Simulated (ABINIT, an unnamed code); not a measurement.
# A GW chain in ABINIT: AgBr (Bromargyrite)

Aim: the G0W0 gap of AgBr (Bromargyrite) on PBE, step by step.

Method: PBE and many-body steps on it, plane waves, in ABINIT 10.8.3.

### Step 1. The starting structure

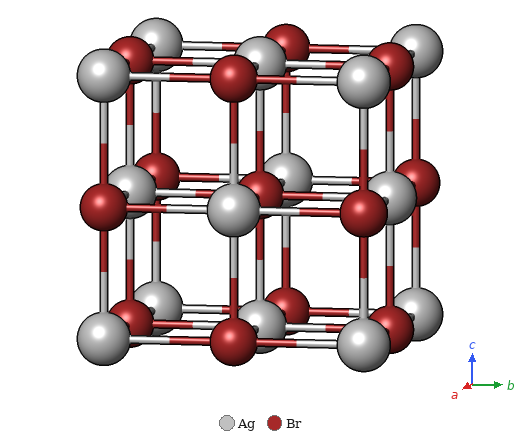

Start, viewed slightly off an axis; silver light grey, bromine red. This picture shows the conventional cell, with its axes. Some periodic images of atoms are drawn too.

The cell and positions come from the Crystallography Open Database and are kept as given unless a step says otherwise.

### Step 2. Ground state

This step: ABINIT 10.8.3; DFT, PBE, plane waves, norm-conserving pseudopotentials.

The ground-state density comes first.

File run.abi:

```
acell 3*1.0 Angstrom
rprim 
  0.000000000000 2.887250000000 2.887250000000
  2.887250000000 0.000000000000 2.887250000000
  2.887250000000 2.887250000000 0.000000000000
ntypat 2
znucl 47 35
natom 2
typat 1 2
xred 
  0.000000000000 0.000000000000 0.000000000000
  0.500000000000 0.500000000000 0.500000000000
pp_dirpath "pseudos"
pseudos "Ag.upf, Br.upf"
ecut 37
ngkpt 6 6 6
nshiftk 1
shiftk 0 0 0
kptopt 1
chksymbreak 0
nband 18
occopt 1
tolvrs 1e-10
nstep 60
prtwf 0
optforces 0
optstress 0
indata_prefix "in"
outdata_prefix "out"
tmpdata_prefix "tmp"
```

Launch:

```
$ OMP_NUM_THREADS=1 mpirun -n 4 abinit run.abi > log
```

Numbers of over 12 decimals in the logs are rounded to 6 here.

The log of the run:

```text
.Version 10.8.3 of ABINIT. v10.8.2 released Aug 2026.

 Symmetries : space group Fm -3 m (#225); Bravais cF (face-center cubic)
================================================================================
 Values of the parameters that define the memory need of the present run
     intxc =       0    ionmov =       0      iscf =       7    lmnmax =       6
     lnmax =       6     mgfft =      45  mpssoang =       3    mqgrid =    3001
     natom =       2  nloc_mem =       1    nspden =       1   nspinor =       1
    nsppol =       1      nsym =      48    n1xccc =    2501    ntypat =       2
    occopt =       1   xclevel =       2
-    mband =          18        mffmem =           1         mkmem =           4
       mpw =        3515          nfft =       91125          nkpt =          16
================================================================================
  Rough estimation (10% accuracy) of disk space for files :
================================================================================

--------------------------------------------------------------------------------
------------- Echo of variables that govern the present computation ------------
--------------------------------------------------------------------------------
 -outvars: echo values of preprocessed input variables --------
            acell      1.8897261259E+00  1.8897261259E+00  1.8897261259E+00 Bohr

      chksymbreak           0
             ecut      3.70000000E+01 Hartree
-          fftalg         312

              ixc     -101130
              kpt      0.00000000E+00  0.00000000E+00  0.00000000E+00
                       1.66666667E-01  0.00000000E+00  0.00000000E+00
                       3.33333333E-01  0.00000000E+00  0.00000000E+00
                       5.00000000E-01  0.00000000E+00  0.00000000E+00
                       1.66666667E-01  1.66666667E-01  0.00000000E+00
                       3.33333333E-01  1.66666667E-01  0.00000000E+00
                       5.00000000E-01  1.66666667E-01  0.00000000E+00
                      -3.33333333E-01  1.66666667E-01  0.00000000E+00
                      -1.66666667E-01  1.66666667E-01  0.00000000E+00
   [... 5 further rows ...]
                      -3.33333333E-01  3.33333333E-01  1.66666667E-01
                      -3.33333333E-01  5.00000000E-01  1.66666667E-01
         kptrlatt        6    0    0      0    6    0      0    0    6
          kptrlen      4.62966435E+01
P           mkmem           4
            natom           2
            nband          18
            ngfft          45      45      45
             nkpt          16
            nstep          60
             nsym          48
           ntypat           2
              occ      2.000000  2.000000  2.000000  2.000000  2.000000  2.000000
                       2.000000  2.000000  2.000000  2.000000  2.000000  2.000000
                       2.000000  0.000000  0.000000  0.000000  0.000000  0.000000
        optforces           0
        optstress           0
            prtwf           0
            rprim      0.0000000000E+00  2.8872500000E+00  2.8872500000E+00
[...]
spgroup         225

           tolvrs      1.00000000E-10

             xred      0.0000000000E+00  0.0000000000E+00  0.0000000000E+00
[...]
znucl       47.00000   35.00000

================================================================================

 chkinp: Checking input parameters for consistency.

================================================================================
== DATASET  1 ==================================================================
-   mpi_nproc: 4, omp_nthreads: 1 (-1 if OMP is not activated)

--- !DatasetInfo
iteration_state: {dtset: 1, }
dimensions: {natom: 2, nkpt: 16, mband: 18, nsppol: 1, nspinor: 1, nspden: 1, mpw: 3515, }
cutoff_energies: {ecut:  37.0, pawecutdg:  -1.0, }
electrons: {nelect:   2.60000000E+01, charge:   0.00000000E+00, occopt:   1.00000000E+00, tsmear:   1.00000000E-02, }

 Real(R)+Recip(G) space primitive vectors, cartesian coordinates (Bohr,Bohr^-1):
 R(1)=  0.0000000  5.4561118  5.4561118  G(1)= -0.0916404  0.0916404  0.0916404
 R(2)=  5.4561118  0.0000000  5.4561118  G(2)=  0.0916404 -0.0916404  0.0916404
 R(3)=  5.4561118  5.4561118  0.0000000  G(3)=  0.0916404  0.0916404 -0.0916404
 Unit cell volume ucvol=  3.2484768E+02 bohr^3
 Angles (23,13,12)=  6.00000000E+01  6.00000000E+01  6.00000000E+01 degrees

 getcut: wavevector=  0.0000  0.0000  0.0000  ngfft=  45  45  45
         ecut(hartree)=     37.000   => boxcut(ratio)=   2.08252

--- Pseudopotential description ------------------------------------------------
- Ag Generated using ONCVPSP code by D. R. Hamann
- 47.00000  19.00000  171031                  znucl, zion, pspdat
12 -101130 2 -1 1538                          pspcod,pspxc,lmax,lloc,mmax
     nproj     2     2     2
  pspatm : epsatm=   27.55768671
         --- l  ekb(1:nproj) -->
[...]
pspatm: atomic psp has been read  and splines computed

- Br Generated using ONCVPSP code by D. R. Hamann
- 35.00000   7.00000  171031                  znucl, zion, pspdat
12 -101130 2 -1 1098                          pspcod,pspxc,lmax,lloc,mmax
     nproj     2     2     2
  pspatm : epsatm=   11.64859065
         --- l  ekb(1:nproj) -->
[...]
2    2.589748    0.385882
 pspatm: atomic psp has been read  and splines computed

   1.01936321E+03                                ecore*ucvol(ha*bohr**3)
--------------------------------------------------------------------------------

_setup2: Arith. and geom. avg. npw (full set) are    3492.727    3492.710

================================================================================

--- !BeginCycle
iteration_state: {dtset: 1, }
solver: {iscf: 7, nstep: 60, nline: 4, wfoptalg: 0, }
tolerances: {tolvrs: 1.00E-10, }

     iter   Etot(hartree)      deltaE(h)  residm     vres2
 ETOT  1  -170.55367081920    -1.706E+02 2.277E-01 8.928E+01
 ETOT  2  -170.77179972360    -2.181E-01 5.234E-02 2.577E+01
 ETOT  3  -170.77456752246    -2.768E-03 9.878E-03 8.805E-01
 ETOT  4  -170.77474853043    -1.810E-04 2.697E-04 1.035E-01
 ETOT  5  -170.77475412196    -5.592E-06 2.135E-04 3.543E-03
 ETOT  6  -170.77475429010    -1.681E-07 1.401E-04 5.676E-04
 ETOT  7  -170.77475433908    -4.897E-08 1.123E-04 8.952E-07
 ETOT  8  -170.77475433915    -7.736E-11 6.452E-05 1.690E-08
 ETOT  9  -170.77475433914     1.137E-11 5.126E-05 9.343E-11

 At SCF step    9       vres2   =  9.34E-11 < tolvrs=  1.00E-10 =>converged.

--- !ResultsGS
iteration_state: {dtset: 1, }
comment   : Summary of ground state results
lattice_vectors:
- [  0.0000000,   5.4561118,   5.4561118, ]
- [  5.4561118,   0.0000000,   5.4561118, ]
- [  5.4561118,   5.4561118,   0.0000000, ]
lattice_lengths: [   7.71611,    7.71611,    7.71611, ]
lattice_angles: [ 60.000,  60.000,  60.000, ] # degrees, (23, 13, 12)
lattice_volume:   3.2484768E+02
convergence: {deltae:  1.137E-11, res2:  9.343E-11, residm:  5.126E-05, diffor:  0.000E+00, }
etotal    :  -1.70774754E+02
entropy   :   0.00000000E+00
fermie    :   1.71325998E-01
cartesian_stress_tensor: null
pressure_GPa: null
xred      :
- [  0.0000E+00,   0.0000E+00,   0.0000E+00, Ag]
- [  5.0000E-01,   5.0000E-01,   5.0000E-01, Br]
cartesian_forces: null
force_length_stats: {min: null, max: null, mean: null, }

 Integrated electronic density in atomic spheres:
 ------------------------------------------------
 Atom  Sphere_radius  Integrated_density
    1        2.00000         16.40320830
    2        2.00000          4.19234767
================================================================================

 ----iterations are completed or convergence reached----

 Mean square residual over all n,k,spin=   17.826E-08; max=  51.263E-06
 reduced coordinates (array xred) for    2 atoms
       0.000000000000      0.000000000000      0.000000000000
       0.500000000000      0.500000000000      0.500000000000
 rms dE/dt=  0.0000E+00; max dE/dt=  0.0000E+00; dE/dt below (all hartree)
    1       0.000000000000      0.000000000000      0.000000000000
    2       0.000000000000      0.000000000000      0.000000000000

 cartesian coordinates (angstrom) at end:
    1      0.000000     0.000000     0.000000
    2      2.887250     2.887250     2.887250
 length scales=  1.889726125908  1.889726125908  1.889726125908 bohr
              =  1.000000000000  1.000000000000  1.000000000000 angstroms
 prteigrs : about to open file out_EIG
 Fermi (or HOMO) energy (hartree) =   0.17133   Average Vxc (hartree)=  -0.36970
 Eigenvalues (hartree) for nkpt=  16  k points:
 kpt#   1, nband= 18, wtk=  0.00463, kpt=  0.0000  0.0000  0.0000 (reduced coord)
  -3.13926   -1.79869   -1.79869   -1.79869   -0.37877    0.07132    0.07132    0.07132
   0.07133    0.07133    0.10269    0.10269    0.10269    0.19618    0.53633    0.53633
   0.53633    0.58355
 prteigrs : prtvol=0 or 1, do not print more k-points.

--- !EnergyTerms
iteration_state     : {dtset: 1, }
comment             : Components of total free energy in Hartree
kinetic             :  5.76890731150924E+01
hartree             :  5.25853306808637E+01
xc                  : -2.83645811271828E+01
Ewald energy        : -9.94143125350049E+01
psp_core            :  3.13797289705744E+00
local_psp           : -1.56571385305273E+02
non_local_psp       :  1.63147935305799E-01
total_energy        : -1.70774754339142E+02
total_energy_eV     : -4.64701780138490E+03
band_energy         : -1.66197525756760E+01

== END DATASET(S) ==============================================================
================================================================================

 -outvars: echo values of variables after computation  --------
           etotal     -1.7077475434E+02
            nband          18
             nkpt          16
          spgroup         225
 [... the other variables as echoed above ...]

 Calculation completed.
```

It took 9.8 s on 4 MPI ranks of Arm Neoverse V2, shared host; peak memory 0.35 GiB; 39 s of CPU time.

This step gave:

| Property | Result |
| --- | --- |
| total energy | -4647.0178 eV |
| gap | 0.6762 eV |
| k of the valence top | 0.5, 0, 0 |
| k of the conduction bottom | 0, 0, 0 |
| least direct gap | 2.544 eV |

The gap is indirect, with the least direct gap 1.87 eV higher.

### Step 3. Bands along the symmetry lines

Levels along a band path, at the cheap level, show where the edges lie and whether the meshes to come will hold them.

File run.abi:

```
acell 3*1.0 Angstrom
rprim 
  0.000000000000 2.887250000000 2.887250000000
  2.887250000000 0.000000000000 2.887250000000
  2.887250000000 2.887250000000 0.000000000000
ntypat 2
znucl 47 35
natom 2
typat 1 2
xred 
  0.000000000000 0.000000000000 0.000000000000
  0.500000000000 0.500000000000 0.500000000000
pp_dirpath "pseudos"
pseudos "Ag.upf, Br.upf"
ecut 37
iscf -2
irdden 1
kptopt 0
nkpt 50
kpt 
  0.00000000 0.00000000 0.00000000
  0.06250000 0.00000000 0.06250000
  0.12500000 0.00000000 0.12500000
  0.18750000 0.00000000 0.18750000
  0.25000000 0.00000000 0.25000000
  0.31250000 0.00000000 0.31250000
  0.37500000 0.00000000 0.37500000
  0.43750000 0.00000000 0.43750000
  0.50000000 0.00000000 0.50000000
  0.51562500 0.03125000 0.51562500
  0.53125000 0.06250000 0.53125000
  0.54687500 0.09375000 0.54687500
  0.56250000 0.12500000 0.56250000
  0.57812500 0.15625000 0.57812500
  0.59375000 0.18750000 0.59375000
  0.60937500 0.21875000 0.60937500
  0.62500000 0.25000000 0.62500000
  0.37500000 0.37500000 0.75000000
  0.32812500 0.32812500 0.65625000
  0.28125000 0.28125000 0.56250000
  0.23437500 0.23437500 0.46875000
  0.18750000 0.18750000 0.37500000
  0.14062500 0.14062500 0.28125000
  0.09375000 0.09375000 0.18750000
  0.04687500 0.04687500 0.09375000
  0.00000000 0.00000000 0.00000000
  0.06250000 0.06250000 0.06250000
  0.12500000 0.12500000 0.12500000
  0.18750000 0.18750000 0.18750000
  0.25000000 0.25000000 0.25000000
  0.31250000 0.31250000 0.31250000
  0.37500000 0.37500000 0.37500000
  0.43750000 0.43750000 0.43750000
  0.50000000 0.50000000 0.50000000
  0.50000000 0.46875000 0.53125000
  0.50000000 0.43750000 0.56250000
  0.50000000 0.40625000 0.59375000
  0.50000000 0.37500000 0.62500000
  0.50000000 0.34375000 0.65625000
  0.50000000 0.31250000 0.68750000
  0.50000000 0.28125000 0.71875000
  0.50000000 0.25000000 0.75000000
  0.50000000 0.21875000 0.71875000
  0.50000000 0.18750000 0.68750000
  0.50000000 0.15625000 0.65625000
  0.50000000 0.12500000 0.62500000
  0.50000000 0.09375000 0.59375000
  0.50000000 0.06250000 0.56250000
  0.50000000 0.03125000 0.53125000
  0.50000000 0.00000000 0.50000000
istwfk *1
nband 20
nbdbuf 2
tolwfr 1e-08
nstep 40
prtwf 0
prtvol 0
indata_prefix "in"
outdata_prefix "out"
tmpdata_prefix "tmp"
```

The log of the run:

```text
.Version 10.8.3 of ABINIT. v10.8.2 released Aug 2026.

 Symmetries : space group Fm -3 m (#225); Bravais cF (face-center cubic)
[... echo of the input left out ...]
== DATASET  1 ==================================================================
-   mpi_nproc: 4, omp_nthreads: 1 (-1 if OMP is not activated)

--- !DatasetInfo
iteration_state: {dtset: 1, }
dimensions: {natom: 2, nkpt: 50, mband: 20, nsppol: 1, nspinor: 1, nspden: 1, mpw: 3523, }
cutoff_energies: {ecut:  37.0, pawecutdg:  -1.0, }
electrons: {nelect:   2.60000000E+01, charge:   0.00000000E+00, occopt:   1.00000000E+00, tsmear:   1.00000000E-02, }

 Real(R)+Recip(G) space primitive vectors, cartesian coordinates (Bohr,Bohr^-1):
 R(1)=  0.0000000  5.4561118  5.4561118  G(1)= -0.0916404  0.0916404  0.0916404
 R(2)=  5.4561118  0.0000000  5.4561118  G(2)=  0.0916404 -0.0916404  0.0916404
 R(3)=  5.4561118  5.4561118  0.0000000  G(3)=  0.0916404  0.0916404 -0.0916404
 Unit cell volume ucvol=  3.2484768E+02 bohr^3
 Angles (23,13,12)=  6.00000000E+01  6.00000000E+01  6.00000000E+01 degrees

 getcut: wavevector=  0.0000  0.0000  0.0000  ngfft=  45  45  45
         ecut(hartree)=     37.000   => boxcut(ratio)=   2.08252

--- Pseudopotential description ------------------------------------------------
- Ag Generated using ONCVPSP code by D. R. Hamann
- 47.00000  19.00000  171031                  znucl, zion, pspdat
12 -101130 2 -1 1538                          pspcod,pspxc,lmax,lloc,mmax
     nproj     2     2     2
  pspatm : epsatm=   27.55768671
         --- l  ekb(1:nproj) -->
             0    9.557566   -0.414742
             1    3.443234   -0.133519
             2   -1.597169   -0.391124
 pspatm: atomic psp has been read  and splines computed

- Br Generated using ONCVPSP code by D. R. Hamann
- 35.00000   7.00000  171031                  znucl, zion, pspdat
12 -101130 2 -1 1098                          pspcod,pspxc,lmax,lloc,mmax
     nproj     2     2     2
  pspatm : epsatm=   11.64859065
         --- l  ekb(1:nproj) -->
[...]
pspatm: atomic psp has been read  and splines computed

--------------------------------------------------------------------------------

================================================================================
 prteigrs : about to open file out_EIG
 Non-SCF case, kpt    1 (  0.00000  0.00000  0.00000), residuals and eigenvalues=
  2.55E-09  1.16E-09  1.69E-09  6.89E-09  1.71E-09  2.91E-09  9.78E-09  9.93E-09
  5.41E-09  7.74E-09  4.62E-09  8.12E-09  6.66E-09  7.12E-10  4.94E-09  7.58E-09
  2.75E-09  7.04E-09  8.50E-09  2.22E-09
 -3.1393E+00 -1.7987E+00 -1.7987E+00 -1.7987E+00 -3.7877E-01  7.1318E-02
  7.1318E-02  7.1318E-02  7.1331E-02  7.1331E-02  1.0269E-01  1.0269E-01
  1.0269E-01  1.9618E-01  5.3632E-01  5.3632E-01  5.3632E-01  5.8355E-01
  6.0253E-01  6.0253E-01
 Non-SCF case, kpt    2 (  0.06250  0.00000  0.06250), residuals and eigenvalues=
[...]
6.0453E-01  6.1555E-01
 Non-SCF case, kpt    3 (  0.12500  0.00000  0.12500), residuals and eigenvalues=
[...]
7.86E-09  6.35E-09  4.00E-06  4.30E-05
[...]
6.4412E-01  6.4481E-01
[...]
Non-SCF case, kpt   49 (  0.50000  0.03125  0.53125), residuals and eigenvalues=
[...]
7.1649E-01  7.2088E-01
 Non-SCF case, kpt   50 (  0.50000  0.00000  0.50000), residuals and eigenvalues=
[...]
6.1753E-02  7.0441E-02  7.0441E-02  7.6982E-02  8.5740E-02  8.5740E-02
  8.9025E-02  2.3161E-01  4.3198E-01  5.0194E-01  5.7441E-01  5.7441E-01
  7.1947E-01  7.1977E-01

--- !ResultsGS
iteration_state: {dtset: 1, }
comment   : Summary of ground state results
lattice_vectors:
- [  0.0000000,   5.4561118,   5.4561118, ]
- [  5.4561118,   0.0000000,   5.4561118, ]
- [  5.4561118,   5.4561118,   0.0000000, ]
lattice_lengths: [   7.71611,    7.71611,    7.71611, ]
lattice_angles: [ 60.000,  60.000,  60.000, ] # degrees, (23, 13, 12)
lattice_volume:   3.2484768E+02
convergence: {deltae:  0.000E+00, res2:  0.000E+00, residm:  9.983E-09, diffor:  0.000E+00, }
etotal    :  -1.70774754E+02
entropy   :   0.00000000E+00
fermie    :   1.71325998E-01
cartesian_stress_tensor: null
pressure_GPa: null
xred      :
- [  0.0000E+00,   0.0000E+00,   0.0000E+00, Ag]
- [  5.0000E-01,   5.0000E-01,   5.0000E-01, Br]
cartesian_forces: null
force_length_stats: {min: null, max: null, mean: null, }

 Integrated electronic density in atomic spheres:
 ------------------------------------------------
 Atom  Sphere_radius  Integrated_density
[...]
================================================================================

 ----iterations are completed or convergence reached----

 Mean square residual over all n,k,spin=   45.901E-10; max=  99.828E-10
 reduced coordinates (array xred) for    2 atoms
       0.000000000000      0.000000000000      0.000000000000
       0.500000000000      0.500000000000      0.500000000000

 cartesian coordinates (angstrom) at end:
[...]
length scales=  1.889726125908  1.889726125908  1.889726125908 bohr
              =  1.000000000000  1.000000000000  1.000000000000 angstroms
 prteigrs : about to open file out_EIG
 Eigenvalues (hartree) for nkpt=  50  k points:
 kpt#   1, nband= 20, wtk=  1.00000, kpt=  0.0000  0.0000  0.0000 (reduced coord)
[...]
kpt#   2, nband= 20, wtk=  1.00000, kpt=  0.0625  0.0000  0.0625 (reduced coord)
[...]
kpt#   3, nband= 20, wtk=  1.00000, kpt=  0.1250  0.0000  0.1250 (reduced coord)
[...]
kpt#  49, nband= 20, wtk=  1.00000, kpt=  0.5000  0.0313  0.5313 (reduced coord)
[...]
0.56817    0.57582    0.71649    0.72088
 kpt#  50, nband= 20, wtk=  1.00000, kpt=  0.5000  0.0000  0.5000 (reduced coord)
  -3.13926   -1.79875   -1.79872   -1.79872   -0.36207    0.01888    0.06175    0.07044
   0.07044    0.07698    0.08574    0.08574    0.08902    0.23161    0.43198    0.50194
   0.57441    0.57441    0.71947    0.71977

== END DATASET(S) ==============================================================
================================================================================

 -outvars: echo values of variables after computation  --------
            nband          20
             nkpt          50
          spgroup         225
 [... the other variables as echoed above ...]

 Calculation completed.
```

Wall time 14 s (4 MPI ranks); peak memory 0.31 GiB; 56 s of CPU time.

This step gave:

```yaml
gap: 0.6762 eV
k_of_the_valence_top: 0.5, 0.5, 0.5
k_of_the_conduction_bottom: 0, 0, 0
least_direct_gap: 2.544 eV
```

The gap is 0.676 eV, as in the run before at this level.

The electronic bands at the labelled points (eV, zero at the top of the highest filled band):

| point | band 10 | band 11 | band 12 | band 13 | band 14 | band 15 | band 16 | band 17 |
| --- | --- | --- | --- | --- | --- | --- | --- | --- |
| Γ | -2.72 | -1.87 | -1.87 | -1.87 | 0.68 | 9.93 | 9.93 | 9.93 |
| X | -2.57 | -2.33 | -2.33 | -2.24 | 1.64 | 7.09 | 9.00 | 10.97 |
| U | -2.38 | -2.16 | -1.97 | -1.17 | 2.98 | 6.84 | 8.21 | 9.15 |
| jump to K | -2.38 | -2.16 | -1.97 | -1.17 | 2.98 | 6.84 | 8.21 | 9.15 |
| Γ | -2.72 | -1.87 | -1.87 | -1.87 | 0.68 | 9.93 | 9.93 | 9.93 |
| L | -2.43 | -2.10 | 0.00 | 0.00 | 3.79 | 6.49 | 6.81 | 6.81 |
| W | -2.32 | -2.23 | -2.23 | -1.48 | 3.76 | 7.15 | 7.68 | 7.68 |
| X | -2.57 | -2.33 | -2.33 | -2.24 | 1.64 | 7.09 | 9.00 | 10.97 |

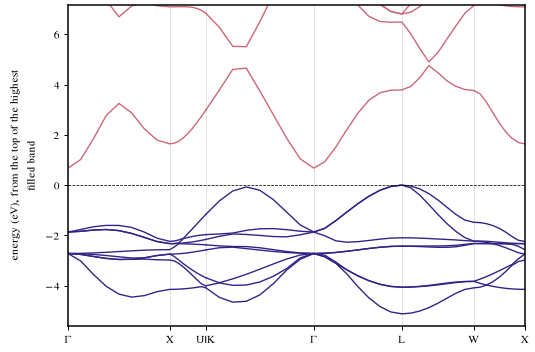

Electronic bands along the path; lines of filled and empty bands in two colours.

(Continued in part 2 of 2.)

[Paths, hosts, dates, memory and timing lines, banners, echoed tables and standing remarks are left out of the program output.]

[Logs are printed without paths, hosts, clocks, repeated set-up lines and the standing remarks that a program may print on its own settings, such as how far it seeks lower states.]

[Runs of the session that timed out or met a known fault of the program may be left out.]

[Hosts, paths, dates, database ids (printed as entryN), source tags and the programs' standing remarks are cut or masked in the printed files.]

[G0W0 gaps are taken among the corrected bands and points alone; a level outside them can change the order at an edge.]

[Where the unnamed code stands beside ABINIT at settings called matched, ABINIT's density can come from a denser mesh and the files from another edition; pairs whose starting gaps differed by over 0.03 eV were left out, so agreement reads better than it is.]
